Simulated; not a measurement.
# H₂O (singlet): correlated methods under varied settings at angle H2–O1–H3 = 86.1°

Aim: run H₂O (singlet) at one geometry under a spread of methods and options, and see what each costs and gives.

The runs use an electronic-structure code, Gaussian basis; the settings change from run to run.

9 further runs of the same task are left out: 1 for a mislabelled method, 4 that didn't finish, 4 set aside as unsound or not needed.

### Step 1. What is computed

The geometry derives from a PBE0/def2-TZVP stationary point (not a proven minimum). One angle is set to the value named; bond lengths are kept.

3 atoms, charge 0, spin multiplicity 1.

Atoms are counted from 1 here; the program's logs count them from 0.

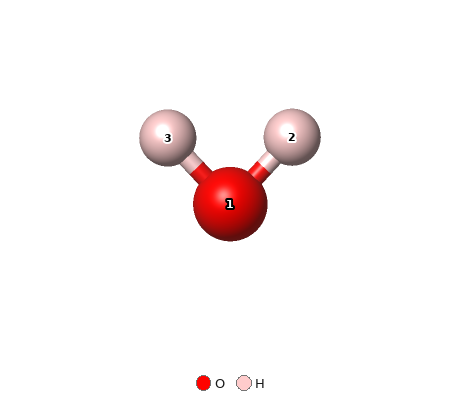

The geometry (oxygen red, hydrogen pink); atoms are numbered from 1 in the order of the file.

Geometry (Å):

```xyz
3
H2O
O     0.0000   -0.0785    0.0000
H     0.0000    0.6227   -0.6550
H     0.0000    0.6227    0.6550
```

### Step 2. CISD/6-31G

in.yaml reads:

```yaml
crystal:
  periodic: [false, false, false]
  atoms:
    - {symbol: O, position_ang: [0.000000, -0.078461, 0.000000]}
    - {symbol: H, position_ang: [0.000000, 0.622723, -0.655010]}
    - {symbol: H, position_ang: [0.000000, 0.622723, 0.655010]}
basis:
  gaussian: {orbitals: 6-31G}
correlation: {active_space: {ras: {orbitals: [4, 0, 8], electrons: 8, max_holes: 2, max_particles: 2}, fixed_orbitals: true}}
accuracy: high
output: {forces: true}
```

Started as:

```bash
dft run in.yaml --threads 1 --pin off --events-out ev --progress --plain --max-ram 2393MiB
```

Log:

```text
Functional definition: HF
  name "HF"
  cite "Fock, Z. Phys. 61, 126 (1930) doi:10.1007/BF01340294"
  parent pbe
  exchange = exact_x
  correlation = 0
228 factors; integrals over basis functions are off by at most 2.9e-9 eV
mean field evaluation 1: about -2065.3751 eV, gradient 3.0e1 eV
mean field evaluation 2: about -2065.3748 eV, gradient 3.0e1 eV
mean field evaluation 4: about -2067.1346 eV, gradient 1.3e0 eV
mean field evaluation 8: about -2067.1408 eV, gradient 3.2e-3 eV
mean field -2067.14083432 eV, -75.9660245029 hartree, gradient 1.6e-8 eV, S^2 0.000000; 0 other end points of the search recorded, 0 dependent functions left out
reference -2067.14083432 eV, -75.9660245029 hartree; 5, 5 occupied and 8, 8 virtual orbitals, 228 factors
state -2070.70588074 eV, -76.0970375424 hartree
the calculation of the forces begins
mean field evaluation 16: about -2067.1368 eV, gradient 1.1e-1 eV
Total energy: -2070.70588074 eV, -76.0970375424 hartree
Atom 0 at     0.000000    -0.078461     0.000000 Å, force    -0.000000     0.773410     0.000000 eV/Å
Atom 1 at     0.000000     0.622723    -0.655010 Å, force     0.000000    -0.386705    -2.943317 eV/Å
Atom 2 at     0.000000     0.622723     0.655010 Å, force     0.000000    -0.386705     2.943317 eV/Å
Dipole moment:     0.000000     0.576790     0.000000 e Å
```

Run time: 0.12 s. Hardware: 1 thread of Arm Neoverse V2, shared host.

From the report: 409 determinants.

### Step 3. CCSDT(Q)/B on UHF/6-31G

in.yaml reads:

```yaml
crystal:
  periodic: [false, false, false]
  atoms:
    - {symbol: O, position_ang: [0.000000, -0.078461, 0.000000]}
    - {symbol: H, position_ang: [0.000000, 0.622723, -0.655010]}
    - {symbol: H, position_ang: [0.000000, 0.622723, 0.655010]}
basis:
  gaussian: {orbitals: 6-31G, point_charges: [{charge: -1.00, position_ang: [2.600, 0.113, 0.824]}]}
magnetization: {spin_polarized: true, initial_magnetization: 0}
correlation: {method: ccsdt_q_b, electrons: outside_noble_gas}
accuracy: high
scf: {lower_state_search: off}
```

The command is unchanged.

Log:

```text
Functional definition: HF
  name "HF"
  cite "Fock, Z. Phys. 61, 126 (1930) doi:10.1007/BF01340294"
  parent pbe
  exchange = exact_x
  correlation = 0
these checks for a lower state are left out or cut short: stability, starts, cluster_reference, orbital_swaps, neighbouring_geometries, increment
228 factors; integrals over basis functions are off by at most 3.0e-9 eV
mean field evaluation 1: about -2065.2172 eV, gradient 2.1e1 eV
mean field evaluation 2: about -2065.2168 eV, gradient 2.1e1 eV
mean field evaluation 4: about -2066.9769 eV, gradient 9.3e-1 eV
mean field evaluation 8: about -2066.9836 eV, gradient 2.3e-3 eV
mean field -2066.98357081 eV, -75.9602451755 hartree, gradient 1.1e-8 eV, S^2 0.000000; 0 other end points of the search recorded, 0 dependent functions left out
1 core orbitals not correlated: weight in the atoms' cores, before any rotation towards them, 1.000 or more for the frozen orbitals, at most 0.000 for the correlated occupied ones
reference -2066.98357081 eV, -75.9602451755 hartree; 4, 4 occupied and 8, 8 virtual orbitals, 228 factors
second order -3.53716574 eV of doubles, -0.00000000 eV of singles
cycle   1  -3.59352409 eV  change   -5.6e-2 eV  update   3.9e-2
cycle   2  -3.71463562 eV  change   -1.2e-1 eV  update   1.4e-2
cycle   3  -3.75003640 eV  change   -3.5e-2 eV  update   5.5e-3
cycle   4  -3.75020965 eV  change   -1.7e-4 eV  update   1.0e-3
cycle   5  -3.74989132 eV  change    3.2e-4 eV  update   3.9e-4
cycle   6  -3.74988750 eV  change    3.8e-6 eV  update   1.2e-4
cycle   7  -3.74986721 eV  change    2.0e-5 eV  update   5.0e-5
cycle   8  -3.74987497 eV  change   -7.8e-6 eV  update   1.8e-5
cycle   9  -3.74987192 eV  change    3.1e-6 eV  update   5.3e-6
cycle  10  -3.74987131 eV  change    6.1e-7 eV  update   2.0e-6
cycle  11  -3.74987192 eV  change   -6.1e-7 eV  update   7.7e-7
cycle  12  -3.74987183 eV  change    9.3e-8 eV  update   1.5e-7
cycle  13  -3.74987193 eV  change   -9.9e-8 eV  update   6.0e-8
cycle  14  -3.74987195 eV  change   -2.7e-8 eV  update   1.8e-8
cycle  15  -3.74987192 eV  change    3.0e-8 eV  update   9.7e-9
cycle  16  -3.74987229 eV  change   -3.6e-7 eV  update   4.8e-8
cycle  17  -3.74987233 eV  change   -4.0e-8 eV  update   1.4e-8
cycle  18  -3.74987234 eV  change   -1.6e-8 eV  update   4.0e-9
cycle  19  -3.74987234 eV  change  -6.0e-10 eV  update  9.6e-10
perturbative correction -0.01302399 eV, -0.0004786229 hartree
Total energy: -2070.74646714 eV, -76.0985290652 hartree
Checks for a lower state left out: stability, starts, cluster_reference, orbital_swaps, neighbouring_geometries, increment
```

It took 0.45 s on 1 thread of Arm Neoverse V2, shared host.

From the report: ⟨S²⟩ of the determinant 0.000 (pure singlet: 0.00); correlation -3.7629 eV; T1 0.007; largest double amplitude 0.05.

### Step 4. CCSD on UHF/6-31G

in.yaml reads:

```yaml
crystal:
  periodic: [false, false, false]
  atoms:
    - {symbol: O, position_ang: [0.000000, -0.078461, 0.000000]}
    - {symbol: H, position_ang: [0.000000, 0.622723, -0.655010]}
    - {symbol: H, position_ang: [0.000000, 0.622723, 0.655010]}
basis:
  gaussian: {orbitals: 6-31G}
magnetization: {spin_polarized: true, initial_magnetization: 0}
correlation: {method: ccsd, electrons: all}
accuracy: high
output: {forces: true}
```

The command is unchanged.

Log:

```text
Functional definition: HF
  name "HF"
  cite "Fock, Z. Phys. 61, 126 (1930) doi:10.1007/BF01340294"
  parent pbe
  exchange = exact_x
  correlation = 0
228 factors; integrals over basis functions are off by at most 2.9e-9 eV
mean field evaluation 1: about -2065.3751 eV, gradient 2.1e1 eV
mean field evaluation 2: about -2065.3748 eV, gradient 2.1e1 eV
mean field evaluation 4: about -2067.1346 eV, gradient 9.0e-1 eV
mean field evaluation 8: about -2067.1408 eV, gradient 2.2e-3 eV
mean field evaluation 16: about -2066.6627 eV, gradient 1.2e1 eV
mean field -2067.14083432 eV, -75.9660245029 hartree, gradient 1.1e-8 eV, S^2 0.000000; 0 other end points of the search recorded, 0 dependent functions left out
reference -2067.14083432 eV, -75.9660245029 hartree; 5, 5 occupied and 8, 8 virtual orbitals, 228 factors
second order -3.56218763 eV of doubles, -0.00000000 eV of singles
cycle   1  -3.61412068 eV  change   -5.2e-2 eV  update   3.6e-2
cycle   2  -3.71721145 eV  change   -1.0e-1 eV  update   1.2e-2
cycle   3  -3.73669618 eV  change   -1.9e-2 eV  update   3.5e-3
cycle   4  -3.73717666 eV  change   -4.8e-4 eV  update   6.5e-4
cycle   5  -3.73719332 eV  change   -1.7e-5 eV  update   1.7e-4
cycle   6  -3.73716480 eV  change    2.9e-5 eV  update   4.9e-5
cycle   7  -3.73715921 eV  change    5.6e-6 eV  update   1.1e-5
cycle   8  -3.73715929 eV  change   -7.6e-8 eV  update   2.5e-6
cycle   9  -3.73715844 eV  change    8.6e-7 eV  update   6.5e-7
cycle  10  -3.73715835 eV  change    8.4e-8 eV  update   1.0e-7
cycle  11  -3.73715839 eV  change   -3.9e-8 eV  update   2.5e-8
cycle  12  -3.73715839 eV  change    1.3e-9 eV  update   1.1e-8
cycle  13  -3.73715807 eV  change    3.2e-7 eV  update   5.5e-8
cycle  14  -3.73715805 eV  change    2.4e-8 eV  update   1.6e-8
cycle  15  -3.73715803 eV  change    1.7e-8 eV  update   3.4e-9
cycle  16  -3.73715803 eV  change    2.0e-9 eV  update  6.6e-10
cycle  17  -3.73715803 eV  change   6.3e-11 eV  update  1.2e-10
the calculation of the forces begins
Total energy: -2070.87799235 eV, -76.1033625273 hartree
Atom 0 at     0.000000    -0.078461     0.000000 Å, force     0.000000     0.544156     0.000000 eV/Å
Atom 1 at     0.000000     0.622723    -0.655010 Å, force    -0.000000    -0.272078    -3.028092 eV/Å
Atom 2 at     0.000000     0.622723     0.655010 Å, force    -0.000000    -0.272078     3.028092 eV/Å
Dipole moment:     0.000000     0.574402     0.000000 e Å
```

Run time: 0.21 s. Hardware: 1 thread of Arm Neoverse V2, shared host.

From the report: ⟨S²⟩ of the determinant 0.000 (pure singlet: 0.00); correlation -3.7372 eV; T1 0.006; largest double amplitude 0.05.

### Step 5. CCSDTQ on RHF/6-31G

Edit in.yaml of step 4 so:

```diff
@@ -8,5 +8,4 @@
   gaussian: {orbitals: 6-31G}
-magnetization: {spin_polarized: true, initial_magnetization: 0}
-correlation: {method: ccsd, electrons: all}
-accuracy: high
-output: {forces: true}
+magnetization: {spin_polarized: false}
+correlation: {method: ccsdtq, electrons: outside_noble_gas}
+scf: {lower_state_search: off}
```

Launched as before.

Log:

```text
Functional definition: HF
  name "HF"
  cite "Fock, Z. Phys. 61, 126 (1930) doi:10.1007/BF01340294"
  parent pbe
  exchange = exact_x
  correlation = 0
these checks for a lower state are left out or cut short: stability, starts, cluster_reference, orbital_swaps, neighbouring_geometries, increment
222 factors; integrals over basis functions are off by at most 2.2e-8 eV
mean field evaluation 1: about -2065.3751 eV, gradient 3.0e1 eV
mean field evaluation 2: about -2065.3748 eV, gradient 3.0e1 eV
mean field evaluation 4: about -2067.1346 eV, gradient 1.3e0 eV
mean field evaluation 8: about -2067.1408 eV, gradient 3.2e-3 eV
mean field -2067.14083430 eV, -75.9660245020 hartree, gradient 8.7e-7 eV, S^2 0.000000; 0 other end points of the search recorded, 0 dependent functions left out
1 core orbitals not correlated: weight in the atoms' cores, before any rotation towards them, 1.000 or more for the frozen orbitals, at most 0.000 for the correlated occupied ones
reference -2067.14083430 eV, -75.9660245020 hartree; 4, 4 occupied and 8, 8 virtual orbitals, 222 factors
second order -3.53411729 eV of doubles, -0.00000000 eV of singles
cycle   1  -3.58980481 eV  change   -5.6e-2 eV  update   3.9e-2
cycle   2  -3.72421910 eV  change   -1.3e-1 eV  update   1.4e-2
cycle   3  -3.75662309 eV  change   -3.2e-2 eV  update   5.7e-3
cycle   4  -3.75498156 eV  change    1.6e-3 eV  update   1.1e-3
cycle   5  -3.75585674 eV  change   -8.8e-4 eV  update   3.9e-4
cycle   6  -3.75603604 eV  change   -1.8e-4 eV  update   1.2e-4
cycle   7  -3.75591014 eV  change    1.3e-4 eV  update   4.0e-5
cycle   8  -3.75590581 eV  change    4.3e-6 eV  update   1.1e-5
cycle   9  -3.75591058 eV  change   -4.8e-6 eV  update   3.0e-6
cycle  10  -3.75591093 eV  change   -3.5e-7 eV  update   1.1e-6
cycle  11  -3.75591068 eV  change    2.5e-7 eV  update   3.3e-7
Total energy: -2070.89674498 eV, -76.1040516737 hartree
Checks for a lower state left out: stability, starts, cluster_reference, orbital_swaps, neighbouring_geometries, increment
```

Wall time 0.96 s (1 thread of Arm Neoverse V2, shared host).

From the report: correlation -3.7559 eV; T1 0.006; largest double amplitude 0.05.

### Step 6. FCI/6-31G

Edit in.yaml of step 5 so:

```diff
@@ -8,4 +8,4 @@
   gaussian: {orbitals: 6-31G}
-magnetization: {spin_polarized: false}
-correlation: {method: ccsdtq, electrons: outside_noble_gas}
+correlation: {method: fci, electrons: all}
+accuracy: high
 scf: {lower_state_search: off}
```

Launched as before.

Log:

```text
Functional definition: HF
  name "HF"
  cite "Fock, Z. Phys. 61, 126 (1930) doi:10.1007/BF01340294"
  parent pbe
  exchange = exact_x
  correlation = 0
these checks for a lower state are left out or cut short: stability, starts, cluster_reference, orbital_swaps, neighbouring_geometries, increment
228 factors; integrals over basis functions are off by at most 2.9e-9 eV
mean field evaluation 1: about -2065.3751 eV, gradient 3.0e1 eV
mean field evaluation 2: about -2065.3748 eV, gradient 3.0e1 eV
mean field evaluation 4: about -2067.1346 eV, gradient 1.3e0 eV
mean field evaluation 8: about -2067.1408 eV, gradient 3.2e-3 eV
mean field -2067.14083432 eV, -75.9660245029 hartree, gradient 1.6e-8 eV, S^2 0.000000; 0 other end points of the search recorded, 0 dependent functions left out
reference -2067.14083432 eV, -75.9660245029 hartree; 5, 5 occupied and 8, 8 virtual orbitals, 228 factors
state -2070.92193777 eV, -76.1049774917 hartree
Total energy: -2070.92193777 eV, -76.1049774917 hartree
Checks for a lower state left out: stability, starts, cluster_reference, orbital_swaps, neighbouring_geometries, increment
```

It took 2.3 s on 1 thread of Arm Neoverse V2, shared host.

From the report: 414,441 determinants, symmetry A1.

(Part 1 of 2 ends here.)
